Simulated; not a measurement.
A periodic structure is given below.

```xyz
8
Lattice="4.4592 0.0000 0.0000 0.0000 8.9838 0.0000 0.0000 0.0000 6.2523" Properties=species:S:1:pos:R:3 pbc="T T T"
Mg    0.0000    2.4634    6.1363
Mg    2.2296    0.0000    3.0738
Mg    0.0000    6.5205    6.1363
Mg    2.2296    4.4919    3.3766
Te    2.2296    2.3497    1.5656
Te    0.0000    0.0000    4.7351
Te    2.2296    6.6341    1.5656
S     0.0000    4.4919    4.6720
```

> What would you see if this were drawn?

The stoichiometry is Mg4Te3S. Space group: Pmm2 (No. 25). Lattice: primitive orthorhombic. The cell comprises 1 formula unit: 4 Mg, 3 Te, 1 S. Te bonds to four Mg in a distorted tetrahedral arrangement at 2.78 to 2.83 Å. Each S is bonded to four Mg in a distorted tetrahedral arrangement at 2.50 to 2.58 Å. Mg takes three kinds of site: 2g with three Te and one S in a distorted tetrahedral arrangement (2.79 to 2.83 Å to Te, 2.50 Å to S); 1c with four Te in a tetrahedral arrangement at 2.78 to 2.79 Å; 1d with two Te and two S in a distorted tetrahedral arrangement (2.81 Å to Te, 2.58 Å to S). The bonds build a three-dimensional framework.

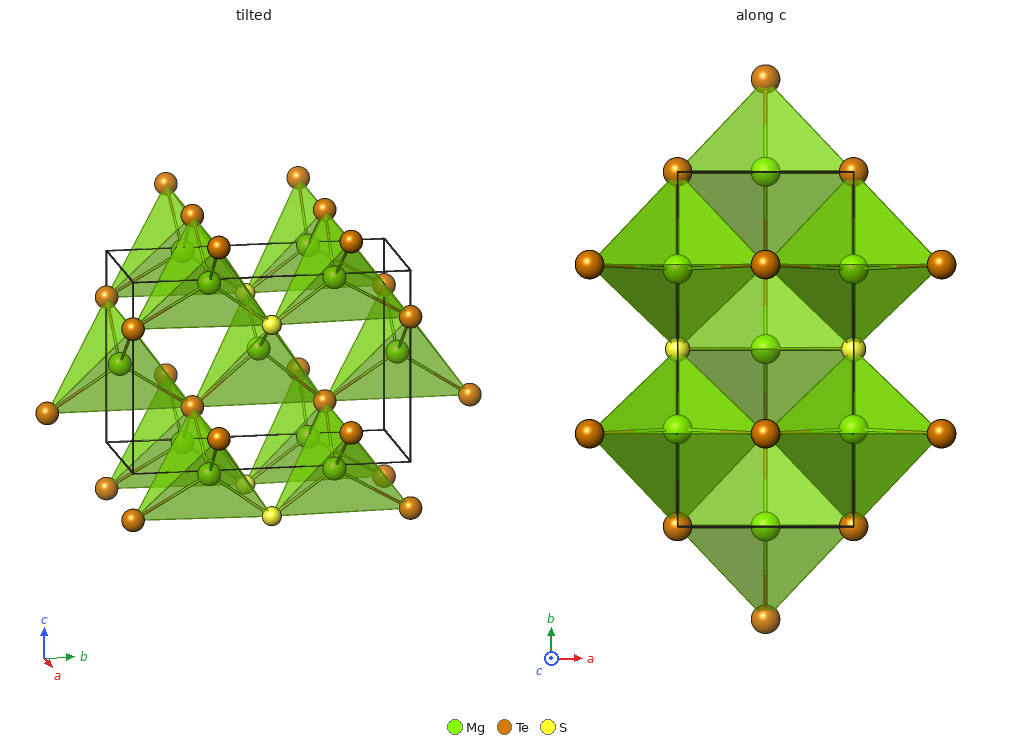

Drawn in the polyhedral manner and seen slightly off an axis and along the c axis. Lines trace the edges of the conventional unit cell. Some neighbours outside the box are added. Colours: magnesium green, tellurium orange, sulfur yellow.

The model was built from a structure listed in the Materials Project. Earlier steps of the study may have refined or changed the cell and positions. It went into a calculation with the program.

The PBEsol single point behind this (16 atoms in its input) needed 4.7 s (wall time) on 4 threads (processor not recorded). Launch command: `dft run input.yaml --threads 4 --pin off --max-ram 5120MiB --backend cpu --events-out ev --progress --plain --runs-dir out`. The program was a development build.
